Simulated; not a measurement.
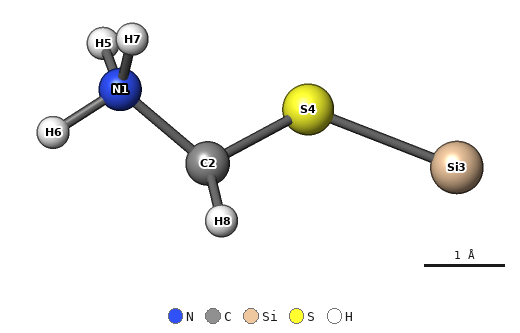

*The structure (ball-and-stick view, seen at a tilt; atoms are numbered from 1 in the order of the input).*

Bond lengths as drawn: C–H 1.08 Å, C–N 1.47 Å, C–S 1.68 Å, H–N 1.02 to 1.03 Å and S–Si 2.04 Å.

**Run report: CH₄NSSi (charge +1), single-point calculation**

- system: CH₄NSSi, charge +1
- method: RHF-CCSD(T), frozen core/def2-TZVPP

The geometry comes from this level: PBE0-D4/def2-TZVP.

Input file:
```yaml
crystal:
  periodic: [false, false, false]
  atoms:
    - {symbol: N, position_ang: [0.249208, 1.045037, 0.326079]}
    - {symbol: C, position_ang: [-0.460586, -0.238408, 0.171922]}
    - {symbol: Si, position_ang: [-0.326073, -3.125071, -1.565763]}
    - {symbol: S, position_ang: [0.063496, -1.169301, -1.122904]}
    - {symbol: H, position_ang: [0.385167, 1.494537, -0.582716]}
    - {symbol: H, position_ang: [-0.334284, 1.680811, 0.875858]}
    - {symbol: H, position_ang: [1.168614, 0.998991, 0.785799]}
    - {symbol: H, position_ang: [-0.745543, -0.686596, 1.111727]}
basis:
  gaussian: {orbitals: def2-TZVPP}
total_charge: 1
correlation: {method: ccsd_t}
```

Command:
```bash
dft run in.yaml --threads 2 --pin off --events-out ev --progress --plain --max-ram 4352MiB
```

Log:
```
Functional definition: HF
  name "HF"
  cite "Fock, Z. Phys. 61, 126 (1930) doi:10.1007/BF01340294"
  parent pbe
  exchange = exact_x
  correlation = 0
1184 factors; integrals over basis functions are off by at most 1.1e-3 eV
mean field evaluation 1: about -21238.2250 eV, gradient 5.4e1 eV
mean field evaluation 2: about -21238.5077 eV, gradient 5.4e1 eV
mean field evaluation 4: about -21246.5372 eV, gradient 8.9e0 eV
mean field evaluation 8: about -21246.9165 eV, gradient 1.0e0 eV
mean field evaluation 16: about -21246.9311 eV, gradient 1.9e-6 eV
mean field evaluation 32: about -21225.8344 eV, gradient 6.3e1 eV
mean field evaluation 64: about -21225.8344 eV, gradient 6.3e1 eV
mean field evaluation 96: about -21237.5810 eV, gradient 3.2e1 eV
mean field -21246.93108303 eV, -780.8103156143 hartree, gradient 4.7e-6 eV, S^2 0.000000; 3 other end points of the search recorded, 0 dependent functions left out; unrestricted orbitals would lower it
12 core orbitals not correlated: weight in the atoms' cores, before any rotation towards them, 1.000 or more for the frozen orbitals, at most 0.000 for the correlated occupied ones
reference -21246.93108303 eV, -780.8103156143 hartree; 11, 11 occupied and 179, 179 virtual orbitals, 1184 factors
second order -17.70390113 eV of doubles, -0.00000000 eV of singles
cycle   1  -18.01537577 eV  change   -3.1e-1 eV  update   1.3e-1
cycle   2  -18.49695079 eV  change   -4.8e-1 eV  update   5.5e-2
cycle   3  -18.71195512 eV  change   -2.2e-1 eV  update   3.8e-2
cycle   4  -18.71030408 eV  change    1.7e-3 eV  update   1.5e-2
cycle   5  -18.70295823 eV  change    7.3e-3 eV  update   9.7e-3
cycle   6  -18.70681351 eV  change   -3.9e-3 eV  update   4.2e-3
cycle   7  -18.70626097 eV  change    5.5e-4 eV  update   2.2e-3
cycle   8  -18.70629288 eV  change   -3.2e-5 eV  update   1.4e-3
cycle   9  -18.70673243 eV  change   -4.4e-4 eV  update   1.2e-3
cycle  10  -18.70650078 eV  change    2.3e-4 eV  update   9.0e-4
cycle  11  -18.70631961 eV  change    1.8e-4 eV  update   6.3e-4
cycle  12  -18.70668900 eV  change   -3.7e-4 eV  update   2.9e-4
cycle  13  -18.70672894 eV  change   -4.0e-5 eV  update   1.7e-4
cycle  14  -18.70678624 eV  change   -5.7e-5 eV  update   6.5e-5
cycle  15  -18.70678730 eV  change   -1.1e-6 eV  update   3.0e-5
cycle  16  -18.70677322 eV  change    1.4e-5 eV  update   1.3e-5
```

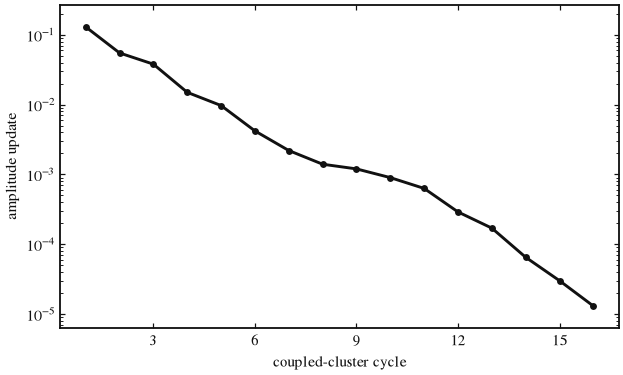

*Convergence of the coupled-cluster equations: amplitude update against the coupled-cluster cycle.*

The residual falls at every step.

```
perturbative correction -1.01864277 eV, -0.0374344312 hartree
Total energy: -21266.65649902 eV, -781.5352112814 hartree
```

Summary:

```json
{"quantity": "outcome", "value": "converged"}
{"quantity": "total energy", "value": "−21266.6565 eV"}
{"quantity": "mean-field energy", "value": "−21246.9311 eV"}
{"quantity": "CCSD correlation", "value": "−18.7068 eV"}
{"quantity": "(T) correction", "value": "−1.0186 eV"}
{"quantity": "T1 diagnostic", "value": "0.025"}
{"quantity": "SCF solution under orbital rotations", "value": "stable within restricted orbitals"}
{"quantity": "hardware", "value": "2 threads of Intel Xeon @ 2.60GHz, 23 GiB of memory available, shared host"}
{"quantity": "wall time", "value": "47 s (CPU time 91 s)"}
{"quantity": "peak memory", "value": "2.4 GiB"}
```
